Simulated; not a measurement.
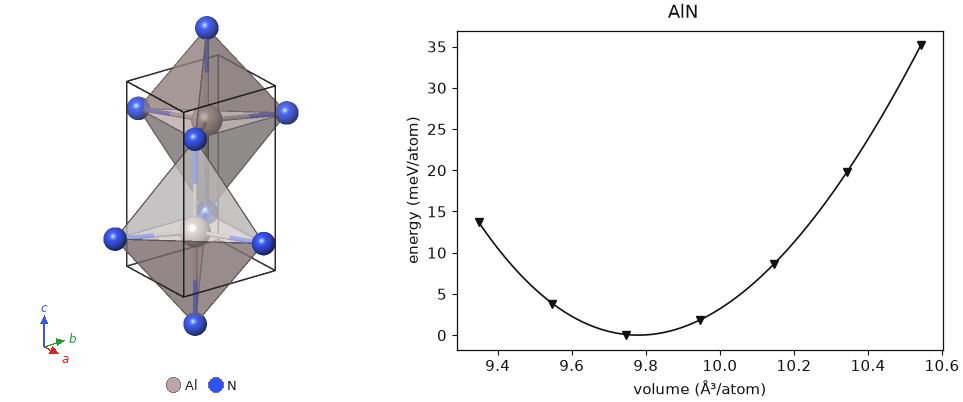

The plot gives the computed energy against volume for AlN, space group P6_3/mmc (No. 194). The conventional cell is drawn beside the plot.

Structure:
```xyz
4
Lattice="3.3121 0.0000 0.0000 -1.6561 2.8684 0.0000 0.0000 0.0000 4.1876" Properties=species:S:1:pos:R:3 pbc="T T T"
Al    1.6561    0.9561    1.0469
Al    0.0000    1.9123    3.1407
N     1.6561    0.9561    3.1407
N     0.0000    1.9123    1.0469
```

Calculation: all-electron LAPW DFT, no spin polarisation; energies at scaled volumes of the given cell, shape and fractions fixed, counted from the fit's minimum, third-order Birch-Murnaghan fit. Level: PBEsol.

- k mesh: 9×9×7
- occupations: Fermi–Dirac
- smearing width: 0.05 eV
- potentials: all electron LAPW, scalar relativistic
- program settings: basis error eV/atom 0.002

This calculation gives: equilibrium volume 9.78 Å³/atom and bulk modulus 214 GPa.

Now the level changes from PBEsol to r2SCAN. How do these quantities change?

The equilibrium volume falls from 9.78 to 9.72 Å³/atom (−0.6 %) and the bulk modulus rises from 214 to 226 GPa (+5.6 %).

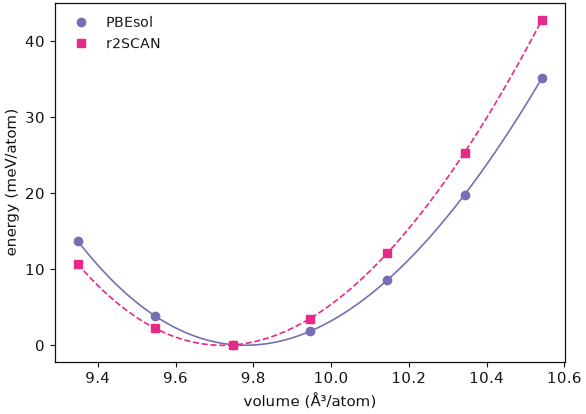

The two results together.

For both, limits of the calculation: shape and atomic fractions are frozen while scaling, which makes layered, chain and framework solids too stiff.

V0 and the bulk modulus come from third-order Birch–Murnaghan fits.

Wall times with 4 atoms in the input: PBEsol equation of state, 26 s; r2SCAN equation of state, 33 s. They ran on 2 threads of Intel Xeon 6975P-C (Granite Rapids). Each time covers all that its run computed. The hosts were shared, so the times are rough. The program was a development build.
